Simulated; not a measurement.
**Cu_Zr in ZrO2 (P2_1/c), charge 0**

Aim: the structure, spin and electronic states of Cu_Zr in ZrO2 (P2_1/c) with charge 0. The model is a cell of 96 host atoms with 1 Zr taken out and 1 Cu put in.

Program: an electronic-structure code. Level of theory: plane-wave PAW DFT, r2SCAN and PBEsol; relaxation and single points of a defect supercell. Results are calculated unless marked as measured.

### 1. The starting structure

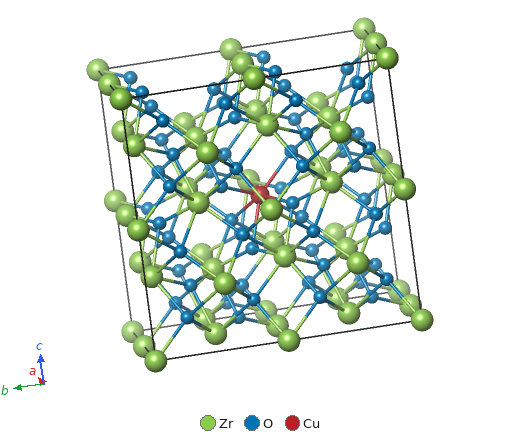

The cell as given, from a free direction (zirconium green, oxygen blue, copper red). Bonds to atoms that aren't drawn are left out. Some periodic images of atoms are drawn too.

The cell holds 96 atoms: 31 Zr, 64 O and 1 Cu. Cell: a = 10.304 Å, b = 10.454 Å, c = 10.658 Å, α = 90.0°, β = 99.4°, γ = 90.0°. It derives from ZrO2 (space group P2_1/c). Nearest the centre at fractional (0.638, 0.521, 0.605): Cu88 at 0.00 Å, O90 at 2.05 Å, O24 at 2.07 Å, O68 at 2.15 Å, O77 at 2.16 Å, O91 at 2.17 Å, O93 at 2.26 Å, O58 at 2.27 Å.

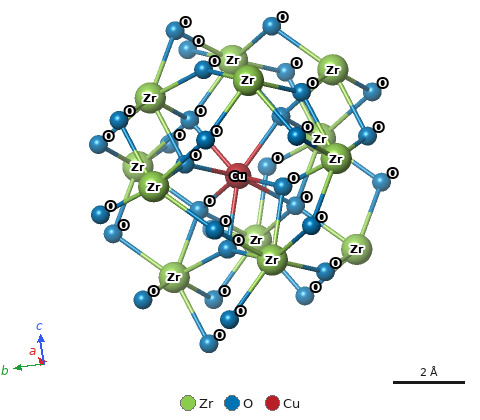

The atoms within 5 Å of the centre.

Known beforehand: the electronic dielectric constant, principal values (4.99, 5.46, 5.48), and the static one, principal values (17.55, 22.75, 24.92), computed on the host (DFPT, PBEsol, on the r2SCAN cell), and a cell off the functional's own equilibrium shifts the ionic part.

The cell's shortest repeat is 10.3 Å.

The run is spin-polarised, with the moment locked to 1 μB.

### 2. Relaxation, r2SCAN

Each atom starts 0.05 Å or so off its site in a random direction. Forces are taken at one point at (¼, ¼, ¼). The electron count is odd, so at least one spin is unpaired; this run locks the moment at 1 μB.

q0_M1.relax/input.yaml

```yaml
crystal:
  lattice:
    - [10.30448712, 0.0, 0.00352834]
    - [0.0, 10.45403705, 0.0]
    - [-1.74354127, 0.0, 10.51483505]
  atoms:
    - { symbol: Zr, position: [0.36192815, 0.47894413, 0.39512011] }
    - { symbol: Zr, position: [0.36192815, 0.27105587, 0.14512011] }
[... 7 atom lines left out ...]
    - { symbol: O, position: [0.22480158, 0.37131398, 0.48895345] }
    - { symbol: O, position: [0.4653976, 0.33315554, 0.32798761] }
[... 1 atom line left out ...]
    - { symbol: Zr, position: [0.36192815, 0.47894413, 0.89512011] }
    - { symbol: Zr, position: [0.36192815, 0.27105587, 0.64512011] }
[... 8 atom lines left out ...]
    - { symbol: O, position: [0.4653976, 0.33315554, 0.82798761] }
    - { symbol: O, position: [0.4653976, 0.41684446, 0.57798761] }
[... 4 atom lines left out ...]
    - { symbol: O, position: [0.0346024, 0.58315554, 0.42201239] }
[... 3 atom lines left out ...]
    - { symbol: O, position: [0.27519842, 0.62131398, 0.26104655] }
[... 1 atom line left out ...]
    - { symbol: O, position: [0.4653976, 0.83315554, 0.32798761] }
[... 2 atom lines left out ...]
    - { symbol: Zr, position: [0.36192815, 0.77105587, 0.64512011] }
[... 2 atom lines left out ...]
    - { symbol: O, position: [0.0346024, 0.58315554, 0.92201239] }
    - { symbol: O, position: [0.0346024, 0.66684446, 0.67201239] }
    - { symbol: O, position: [0.27519842, 0.62868602, 0.51104655] }
[... 1 atom line left out ...]
    - { symbol: O, position: [0.27519842, 0.62131398, 0.76104655] }
[... 1 atom line left out ...]
    - { symbol: O, position: [0.4653976, 0.83315554, 0.82798761] }
    - { symbol: O, position: [0.4653976, 0.91684446, 0.57798761] }
    - { symbol: Zr, position: [0.86192815, 0.47894413, 0.39512011] }
[... 1 atom line left out ...]
    - { symbol: Zr, position: [0.63807185, 0.22894413, 0.35487989] }
[... 4 atom lines left out ...]
    - { symbol: O, position: [0.72480158, 0.37868602, 0.23895345] }
[... 1 atom line left out ...]
    - { symbol: O, position: [0.72480158, 0.37131398, 0.48895345] }
[... 2 atom lines left out ...]
    - { symbol: Zr, position: [0.86192815, 0.47894413, 0.89512011] }
    - { symbol: Zr, position: [0.86192815, 0.27105587, 0.64512011] }
    - { symbol: Zr, position: [0.63807185, 0.22894413, 0.85487989] }
[... 2 atom lines left out ...]
    - { symbol: O, position: [0.5346024, 0.16684446, 0.67201239] }
    - { symbol: O, position: [0.77519842, 0.12868602, 0.51104655] }
    - { symbol: O, position: [0.72480158, 0.37868602, 0.73895345] }
    - { symbol: O, position: [0.77519842, 0.12131398, 0.76104655] }
    - { symbol: O, position: [0.72480158, 0.37131398, 0.98895345] }
    - { symbol: O, position: [0.9653976, 0.33315554, 0.82798761] }
    - { symbol: O, position: [0.9653976, 0.41684446, 0.57798761] }
[... 2 atom lines left out ...]
    - { symbol: Zr, position: [0.63807185, 0.72894413, 0.35487989] }
[... 1 atom line left out ...]
    - { symbol: O, position: [0.5346024, 0.58315554, 0.42201239] }
    - { symbol: O, position: [0.5346024, 0.66684446, 0.17201239] }
    - { symbol: O, position: [0.77519842, 0.62868602, 0.01104655] }
[... 1 atom line left out ...]
    - { symbol: O, position: [0.77519842, 0.62131398, 0.26104655] }
    - { symbol: O, position: [0.72480158, 0.87131398, 0.48895345] }
[... 3 atom lines left out ...]
    - { symbol: Zr, position: [0.86192815, 0.77105587, 0.64512011] }
    - { symbol: Zr, position: [0.63807185, 0.72894413, 0.85487989] }
    - { symbol: Cu, position: [0.63807185, 0.52105587, 0.60487989], spin: 1.0 }
    - { symbol: O, position: [0.5346024, 0.58315554, 0.92201239] }
    - { symbol: O, position: [0.5346024, 0.66684446, 0.67201239] }
    - { symbol: O, position: [0.77519842, 0.62868602, 0.51104655] }
    - { symbol: O, position: [0.72480158, 0.87868602, 0.73895345] }
    - { symbol: O, position: [0.77519842, 0.62131398, 0.76104655] }
[... 2 atom lines left out ...]
    - { symbol: O, position: [0.9653976, 0.91684446, 0.57798761] }
  host:
    repeats: [2, 2, 2]
    atoms:
      - { symbol: Zr, position: [0.7238563, 0.95788826, 0.79024022] }
      - { symbol: Zr, position: [0.7238563, 0.54211174, 0.29024022] }
      # ... 10 more atoms of the perfect host
basis:
  ecutwfc: 500
  xc_grid: 2
hamiltonian:
  xc: r2scan
  pseudopotentials: { kind: paw, paw: { folder: soft_1 } }
kpoints:
  mp_grid: { grid: [1, 1, 1], shift: [0.25, 0.25, 0.25] }
magnetization:
  spin_polarized: true
  initial_magnetization: 1
  spin_locking: { lock_magnetization: hard }
scf:
  occupations: { method: fixed }
  max_iter: 60
output:
  forces: true
  charged_corrections:
    epsilon: [[5.41, 0.0, 0.17], [0.0, 5.46, 0.0], [0.17, 0.0, 5.06]]
    static_epsilon: [[24.57, 0.0, 1.56], [0.0, 22.75, 0.0], [1.56, 0.0, 17.9]]
    defect_position: [0.638072, 0.521056, 0.60488]
relax:
  f_tol: 0.02
  max_steps: 80
  random_displacement: { amplitude: 0.05, seed: 8535 }
checkpoint:
  write: "../q0_M1.relax.run"
  compress: false
  write_wavefunctions: true
  write_every: 100000
```

Run with:

```bash
> dft run input.yaml --threads 5 --pin off --max-ram 37683MiB --backend cuda --events-out ev --progress --plain --runs-dir out
```

Numbers of over 12 decimals in the logs are rounded to 6 here.

What it wrote:

```text
[... repeated set-up lines and file paths are left out, and long positions are rounded to six places ...]
Warning: This run holds its total moment fixed (magnetization.spin_locking.lock_magnetization: hard) and mixes its density by anderson or broyden (scf.mixing.algorithm, typed or taken by auto). [...]
Engine: dft, x86_64-unknown-linux-gnu
Pseudopotentials: kind: paw
Pseudopotential: Zr, paw, valence charge 12, recommended cutoff 500 eV (meta_gga), soft_1/Zr.paw
Pseudopotential: O, paw, valence charge 6, recommended cutoff 500 eV (meta_gga), soft_1/O.paw
Pseudopotential: Cu, paw, valence charge 19, recommended cutoff 500 eV (meta_gga), soft_1/Cu.paw
Functional definition: r2SCAN
  parameter k0 = 0.174
  parameter k1 = 0.065
  parameter a1 = 4.9479
  exchange = r2scan_x(k0 = k0, k1 = k1, a1 = a1)
  correlation = r2scan_c
device memory: the entry about to start is reckoned to put 9.9 GiB on a device that reports 54.4 GiB free
GPU FFT provider: cuFFT
GPU libraries: cuBLAS 13.8.2, cuFFT 12.4.0, cuSOLVER 12.3.4
Crystal: 96 atoms, lattice volume = 1132.759 Å³
Basis set: ecut = 500 eV, 28759 PW (Γ), exchange–correlation on 160×160×160 points (8 copies of the dense FFT grid, shifted against one another)
Bands: 484, of which v1, the nominal top of the filled ones, is band 388 counted from 1 (387 counted from 0)
Symmetry: 1 space group operations
k-points: 1
Non-local potential: Zr, projectors of the file, l = 0: 3, l = 1: 2, l = 2: 2, l = 3: 1
Non-local potential: O, projectors of the file, l = 0: 2, l = 1: 2, l = 2: 1
Non-local potential: Cu, projectors of the file, l = 0: 3, l = 1: 2, l = 2: 3, l = 3: 1
PAW form: soft (Blöchl's): semilocal exchange-correlation on the pseudo side does not see the compensation charge
PAW frozen core: Zr, regenerated for the run's functional (the file was generated under x = pbe(κ = 0.804, μ = 0.219515), c = pbe(β = 0.066725))
PAW frozen core: O, regenerated for the run's functional (the file was generated under x = pbe(κ = 0.804, μ = 0.219515), c = pbe(β = 0.066725))
PAW frozen core: Cu, regenerated for the run's functional (the file was generated under x = pbe(κ = 0.804, μ = 0.219515), c = pbe(β = 0.066725))
PAW one-centre angular grid: Zr, 590 points (default); XC on 160 Gauss nodes
PAW one-centre angular grid: O, 302 points (default); XC on 160 Gauss nodes
PAW one-centre angular grid: Cu, 590 points (default); XC on 160 Gauss nodes
Initial density: superposition of atomic densities (chi_scale 0.1, normalization cell, long waves kept (reshape's long-wave potential 0.20 eV rms))
Starting moments: Σ|m| = 1 μB on 1 of 96 sites
Initial wavefunctions: pseudopotential atomic-orbital guess
GPU buffer pool allocated for 512000 grid points (all kernels)
GPU transforms: local potential: pruned to the plane-wave sphere, on 75×80×80; band sums: pruned to the plane-wave sphere, on 80×80×80
Functional: x = r2scan, c = r2scan; τ floored in thin density (d = 2e-4 eV/Å³)
SCF iter   1: F=—  HF=-173244.996377 eV  |F-HF|=—  |Δ(HF+E_count)|=         —  Δρ=4.11e-2 (↑4.08e-2 ↓4.11e-2)  dr2=8.10e1  dr2_τ=2.21e0  dr2_m=1.91e-1  M=1.000 μB ∫|m|=1.190 μB  β_m=1.20  ethr=3.10e-3  ⟨swp⟩=5.0  Hψ=2674  notcnv=0  defer=186
preconditioner: auto → Resta (q_TF=auto, 2.561 Å⁻¹)  ε∞=5.3  [insulator: Δε(μ)=0.102 eV  Ē_g=12.154 eV  n_scr=316 (ndim 8)  ℏωp=25.1 eV  f_vac=0.000  ε∞_Penn≈5.3]
spin=Collinear: Resta preconditioning applied to the charge; magnetization (m = ρ↑ − ρ↓) channel mixes plain (no charge-response kernel on spin).
SCF iter   2: F=—  HF=-173244.344464 eV  |F-HF|=—  |Δ(HF+E_count)|=   6.52e-1  Δρ=4.39e-2 (↑2.54e-2 ↓4.39e-2)  dr2=4.04e1  dr2_τ=3.96e-1  dr2_m=2.18e0  M=1.000 μB ∫|m|=1.156 μB  β_m=1.20  ethr=3.10e-3  ⟨swp⟩=4.5  Hψ=2018  notcnv=0  defer=187  κ⁻¹=1.0e0(r=1)
SCF iter   3: F=—  HF=-173243.562761 eV  |F-HF|=—  |Δ(HF+E_count)|=   7.82e-1  Δρ=2.83e-2 (↑1.92e-2 ↓2.83e-2)  dr2=2.30e1  dr2_τ=2.36e-1  dr2_m=8.40e-1  M=1.000 μB ∫|m|=1.309 μB  β_m=1.20  ethr=3.10e-3  ⟨swp⟩=3.5  Hψ=1819  notcnv=0  defer=185  κ⁻¹=6.2e-2(r=2)
SCF iter   4: F=—  HF=-173245.263961 eV  |F-HF|=—  |Δ(HF+E_count)|=    1.70e0  Δρ=1.25e-2 (↑1.23e-2 ↓1.25e-2)  dr2=5.63e0  dr2_τ=7.21e-2  dr2_m=4.22e-2  M=1.000 μB ∫|m|=1.562 μB  β_m=1.20  ethr=2.97e-3  ⟨swp⟩=2.0  Hψ=1429  notcnv=0  defer=188  κ⁻¹=1.2e-2(r=3)
SCF iter   5: F=—  HF=-173245.537553 eV  |F-HF|=—  |Δ(HF+E_count)|=   2.74e-1  Δρ=9.61e-3 (↑9.61e-3 ↓6.61e-3)  dr2=2.25e0  dr2_τ=3.65e-2  dr2_m=1.55e-1  M=1.000 μB ∫|m|=2.319 μB  β_m=1.20  ethr=7.27e-4  ⟨swp⟩=2.0  Hψ=1815  notcnv=0  defer=189  κ⁻¹=1.1e-2(r=4)
SCF iter   6: F=—  HF=-173245.495297 eV  |F-HF|=—  |Δ(HF+E_count)|=   4.23e-2  Δρ=5.48e-3 (↑5.48e-3 ↓4.51e-3)  dr2=1.03e0  dr2_τ=1.17e-2  dr2_m=2.81e-2  M=1.000 μB ∫|m|=2.639 μB  β_m=1.20  ethr=2.91e-4  ⟨swp⟩=2.5  Hψ=1183  notcnv=0  defer=189  κ⁻¹=3.6e-3(r=5)
SCF iter   7: F=—  HF=-173245.548634 eV  |F-HF|=—  |Δ(HF+E_count)|=   5.33e-2  Δρ=3.60e-3 (↑3.32e-3 ↓3.60e-3)  dr2=3.77e-1  dr2_τ=4.52e-3  dr2_m=2.36e-2  M=1.000 μB ∫|m|=2.729 μB  β_m=1.20  ethr=1.33e-4  ⟨swp⟩=2.0  Hψ=1562  notcnv=0  defer=189  κ⁻¹=8.9e-4(r=6)
SCF iter   8: F=—  HF=-173245.643494 eV  |F-HF|=—  |Δ(HF+E_count)|=   9.49e-2  Δρ=2.50e-3 (↑2.11e-3 ↓2.50e-3)  dr2=1.44e-1  dr2_τ=2.01e-3  dr2_m=1.11e-2  M=1.000 μB ∫|m|=2.736 μB  β_m=1.20  ethr=4.86e-5  ⟨swp⟩=2.0  Hψ=1689  notcnv=0  defer=189  κ⁻¹=3.8e-4(r=7)
SCF iter   9: F=—  HF=-173245.700287 eV  |F-HF|=—  |Δ(HF+E_count)|=   5.68e-2  Δρ=1.42e-3 (↑1.42e-3 ↓1.40e-3)  dr2=5.96e-2  dr2_τ=7.81e-4  dr2_m=2.06e-3  M=1.000 μB ∫|m|=2.748 μB  β_m=1.20  ethr=1.86e-5  ⟨swp⟩=2.5  Hψ=1563  notcnv=0  defer=189  κ⁻¹=9.3e-5(r=8)
SCF iter  10: F=—  HF=-173245.730713 eV  |F-HF|=—  |Δ(HF+E_count)|=   3.04e-2  Δρ=1.19e-3 (↑1.19e-3 ↓7.02e-4)  dr2=2.72e-2  dr2_τ=5.04e-4  dr2_m=2.73e-3  M=1.000 μB ∫|m|=2.769 μB  β_m=1.20  ethr=7.70e-6  ⟨swp⟩=3.0  Hψ=1565  notcnv=0  defer=189  κ⁻¹=6.1e-5(r=8)
SCF iter  11: F=—  HF=-173245.736660 eV  |F-HF|=—  |Δ(HF+E_count)|=   5.95e-3  Δρ=6.65e-4 (↑5.41e-4 ↓6.65e-4)  dr2=9.48e-3  dr2_τ=1.26e-4  dr2_m=5.94e-4  M=1.000 μB ∫|m|=2.774 μB  β_m=1.20  ethr=3.51e-6  ⟨swp⟩=2.5  Hψ=1562  notcnv=0  defer=189  κ⁻¹=2.6e-4(r=8)
SCF iter  12: F=—  HF=-173245.734246 eV  |F-HF|=—  |Δ(HF+E_count)|=   2.41e-3  Δρ=4.47e-4 (↑4.47e-4 ↓2.72e-4)  dr2=4.14e-3  dr2_τ=7.12e-5  dr2_m=3.06e-4  M=1.000 μB ∫|m|=2.775 μB  β_m=1.20  ethr=1.22e-6  ⟨swp⟩=2.0  Hψ=1747  notcnv=0  defer=189  κ⁻¹=3.2e-4(r=8)
[...]
relax step   7: F+E_penalty+E_count = -173248.16439236 eV  Δ(F+E_penalty+E_count) = -1.325e-2 eV  max|allowed force component| = 3.998e-1 eV/Å  Δτ_max = 0.1060 Å  (14 SCF iters, dr2 threshold 4.10e-6 eV, accepted)
relax step   8: F+E_penalty+E_count = -173248.20543315 eV  Δ(F+E_penalty+E_count) = -4.104e-2 eV  max|allowed force component| = 2.734e-1 eV/Å  Δτ_max = 0.0482 Å  (8 SCF iters, dr2 threshold 1.00e-4 eV, accepted)
relax step   9: F+E_penalty+E_count = -173247.54902527 eV  Δ(F+E_penalty+E_count) = +6.564e-1 eV  max|allowed force component| = 1.720e0 eV/Å  Δτ_max = 0.1424 Å  (9 SCF iters, dr2 threshold 3.50e-5 eV, rejected (line search))
relax step  10: F+E_penalty+E_count = -173248.24349958 eV  Δ(F+E_penalty+E_count) = -3.807e-2 eV  max|allowed force component| = 7.726e-2 eV/Å  Δτ_max = 0.0302 Å  (14 SCF iters, accepted)
relax step  11: F+E_penalty+E_count = -173248.23793867 eV  Δ(F+E_penalty+E_count) = +5.561e-3 eV  max|allowed force component| = 2.213e-1 eV/Å  Δτ_max = 0.0717 Å  (12 SCF iters, dr2 threshold 4.77e-7 eV, rejected (line search))
relax step  12: F+E_penalty+E_count = -173248.25240653 eV  Δ(F+E_penalty+E_count) = -8.907e-3 eV  max|allowed force component| = 3.587e-2 eV/Å  Δτ_max = 0.0350 Å  (13 SCF iters, accepted)
relax step  13: F+E_penalty+E_count = -173248.25224315 eV  Δ(F+E_penalty+E_count) = +1.634e-4 eV  max|allowed force component| = 1.204e-1 eV/Å  Δτ_max = 0.0500 Å  (13 SCF iters, rejected (line search))
relax step  14: F+E_penalty+E_count = -173248.25490992 eV  Δ(F+E_penalty+E_count) = -2.503e-3 eV  max|allowed force component| = 4.491e-2 eV/Å  Δτ_max = 0.0244 Å  (11 SCF iters, accepted)
relax step  15: F+E_penalty+E_count = -173248.25515143 eV  Δ(F+E_penalty+E_count) = -2.415e-4 eV  max|allowed force component| = 1.441e-2 eV/Å  Δτ_max = 0.0059 Å  (8 SCF iters, dr2 threshold 4.35e-7 eV, accepted)
iter 1 solved again at ethr=7.26e-12 eV; its pass at ethr=3.10e-3 eV (dr2=5.63e-8 eV) is discarded
SCF iter   1: F=—  HF=-173248.255151 eV  |F-HF|=—  |Δ(HF+E_count)|=         —  Δρ=1.69e-6 (↑1.63e-6 ↓1.69e-6)  dr2=5.59e-8  dr2_τ=1.47e-9  dr2_m=1.59e-9  M=1.000 μB ∫|m|=1.219 μB  β_m=1.20  ethr=7.26e-12  ⟨swp⟩=2.0  Hψ=3139  notcnv=0  defer=184
SCF iter   2: F=-173248.255151 eV  HF=-173248.255151 eV  |F-HF|=4.81e-8  |Δ(HF+E_count)|=   3.14e-8  Δρ=1.27e-6 (↑1.22e-6 ↓1.27e-6)  dr2=3.08e-8  dr2_τ=7.58e-10  dr2_m=1.07e-9  M=1.000 μB ∫|m|=1.219 μB  ethr=7.21e-12  ⟨swp⟩=3.0  Hψ=2291  notcnv=0
SCF 16 converged in 2 iterations: F = -173248.255151 eV  dr2 = 3.08e-8
relax step  16: F+E_penalty+E_count = -173248.25515145 eV  Δ(F+E_penalty+E_count) = -1.941e-8 eV  max|allowed force component| = 1.442e-2 eV/Å  Δτ_max = 0.0000 Å  (2 SCF iters, accepted)
NSCF: frozen V_eff on 1 k-points
the band table was solved once a step of the walk had ended and its energy, with any forces and stress, was formed, with the checks that follow a solve (4928 applications of the Hamiltonian). They found nothing against the state; [...]
iter 1 solved again at ethr=3.89e-12 eV; its pass at ethr=3.10e-3 eV (dr2=3.01e-8 eV) is discarded
SCF iter   1: F=—  HF=-173248.255151 eV  |F-HF|=—  |Δ(HF+E_count)|=         —  Δρ=1.27e-6 (↑1.22e-6 ↓1.27e-6)  dr2=3.08e-8  dr2_τ=7.59e-10  dr2_m=1.08e-9  M=1.000 μB ∫|m|=1.219 μB  β_m=1.20  ethr=3.89e-12  ⟨swp⟩=2.0  Hψ=3463  notcnv=0
SCF iter   2: F=-173248.255151 eV  HF=-173248.255151 eV  |F-HF|=3.35e-8  |Δ(HF+E_count)|=   2.22e-8  Δρ=9.16e-7 (↑9.16e-7 ↓9.03e-7)  dr2=1.82e-8  dr2_τ=4.25e-10  dr2_m=5.01e-10  M=1.000 μB ∫|m|=1.219 μB  ethr=3.89e-12  ⟨swp⟩=3.0  Hψ=2142  notcnv=0
SCF 17 converged in 2 iterations: F = -173248.255151 eV  dr2 = 1.82e-8
NSCF: frozen V_eff on 1 k-points
the band table was solved once a step of the walk had ended and its energy, with any forces and stress, was formed, with the checks that follow a solve (3554 applications of the Hamiltonian). They found nothing against the state; [...]
SCF converged after 2 iterations
Stability not checked: this state was not tested for a lower state beside it, because the mixer in use, unlike msr1, does not test its closes by its own steps (another_mixer; see scf.mixing.algorithm and scf.lower_state_search)
Magnetization: 1.0000 μB (388.0000 up, 387.0000 down)
Absolute magnetization: 1.2225 μB (∫|ρ↑−ρ↓|, with the PAW one-centre terms)
Spin contamination: 0.0197 ħ² per cell (⟨S²⟩ above its minimum at these occupations)
Per-site moments (μB) at R_I (Å): [(-0.000764488, 0.847129), (8.618115195184165e-5, 0.843600), (1.4990597395155878e-5, 0.843027), [... 93 left out ...]
Free energy (F): -173248.255151 eV
Harris-Foulkes:  -173248.255151 eV  (|F-HF|=3.35e-8)
Internal energy: -173248.255151 eV  (E = F + TS)
E sigma→0 (E₀):  -173248.255151 eV
Fermi energy:    9.839761 (↑ 9.819858, ↓ 9.839761) eV
--- Per-component energies (eV) ---
  E_band       = -4143.168027
  E_kinetic    = 20961.815762
  E_local      = -45738.716122  (includes V_loc(G=0)·N_el)
  E_nonlocal   = 6400.495258
  E_hartree    = 16493.842375
  E_xc         = -9294.009256
  E_vxc        = -12994.768465  (∫ρ·V_xc dr)
  E_paw        = -104745.814480  (= ΣΔE_a)
  E_vpaw       = -6554.781858  (= ΣTr[D̂ρ^β])
  E_aug_tail   = 0.017435  (compensation charges beyond the density's cutoff)
  E_vtau       = 795.085130  (kinetic-family band-sum trace: ∫τ·v_τ [+ j·A + Jᵃ·Aᵃ] dr)
  E_ewald      = -57318.433789
  E_core_change = -7.452335  (= ΣΔE_core)
  E_smearing   = -0.000000  (= −TS)
  E_closure    = -0.000000  (closes the sum)
  Σ components = -173248.255151   (vs F -173248.255151, Δ=0.00e0)
--- Forces (eV/Å), atoms counted from 1 ---
  atom   1  Zr    -0.00420947     0.00487713    -0.00027827
  atom   2  Zr     0.00198265     0.00012631    -0.00009306
  [... 21 atoms left out ...]
  atom  24  O     -0.00970460    -0.01172403     0.00133227
  [... 33 atoms left out ...]
  atom  58  O      0.00167825    -0.00400919     0.00366454
  [... 9 atoms left out ...]
  atom  68  O     -0.00252279    -0.00803184     0.00228767
  [... 8 atoms left out ...]
  atom  77  O     -0.00548619     0.00071668    -0.00631181
  [... 9 atoms left out ...]
  atom  87  Zr     0.00764774     0.00770237     0.00214298
  atom  88  Cu     0.00925985     0.00494872     0.00208615
  [... 1 atom left out ...]
  atom  90  O      0.00356893    -0.00294284     0.00362944
  atom  91  O     -0.00479269    -0.01148057    -0.00731536
  [... 1 atom left out ...]
  atom  93  O     -0.00938561     0.01060015     0.00145893
  [... 3 atoms left out ...]
  max |Σ_I F_I| component: 1.75e-3 eV/Å
--- Band table (eV) ---
  k-point 0 ↑: bands = ["-107.9757", "-63.8272", "-63.7846", "-63.5667", [... 476 left out ...] "17.3343", "17.4029", "17.4341", "17.4901"]
  k-point 0 ↓: bands = ["-107.1117", "-63.1424", "-63.1177", "-62.4137", [... 476 left out ...] "17.3399", "17.4077", "17.4400", "17.4939"]
--- Relaxed structure (16 steps of the walk, 13 accepted, 0 SCFs on fresh bases) ---
  F+E_penalty+E_count = -173248.25515145 eV   max|allowed force component| = 1.442e-2 eV/Å
  atoms:
    - { symbol: Zr, position: [0.358228, 0.475815, 0.393543] }
    - { symbol: Zr, position: [0.360987, 0.269693, 0.143670] }
    [... 21 atoms left out ...]
    - { symbol: O, position: [0.467060, 0.419264, 0.576345] }
    [... 33 atoms left out ...]
    - { symbol: O, position: [0.723397, 0.366372, 0.484683] }
    [... 9 atoms left out ...]
    - { symbol: O, position: [0.721779, 0.398115, 0.727106] }
    [... 8 atoms left out ...]
    - { symbol: O, position: [0.535215, 0.579587, 0.428359] }
    [... 9 atoms left out ...]
    - { symbol: Zr, position: [0.640334, 0.724907, 0.855311] }
    - { symbol: Cu, position: [0.623679, 0.509551, 0.580586] }
    [... 1 atom left out ...]
    - { symbol: O, position: [0.541917, 0.661882, 0.671759] }
    - { symbol: O, position: [0.764370, 0.616971, 0.522882] }
    [... 1 atom left out ...]
    - { symbol: O, position: [0.793306, 0.640934, 0.781957] }
    [... 3 atoms left out ...]
```

It took 52 s on 1 × NVIDIA H100 80GB HBM3 with 5 threads of AMD EPYC 7R13 (Zen 3), shared host; peak memory 3.2 GiB.

(Continued in part 2 of 2.)

[Logs are printed without paths, hosts, clocks, repeated set-up lines and the standing remarks that a program may print on its own settings, such as how far it seeks lower states.]

[Hosts, paths, dates, database ids (printed as entryN), source tags and the programs' standing remarks are cut or masked in the printed files.]

[A defect's name tells the site on which it was built; relaxed atoms can leave that site.]

[For some hosts the program warned that the k-mesh of the response run may be too coarse for force constants and the static dielectric constant; such warnings are not shown here.]
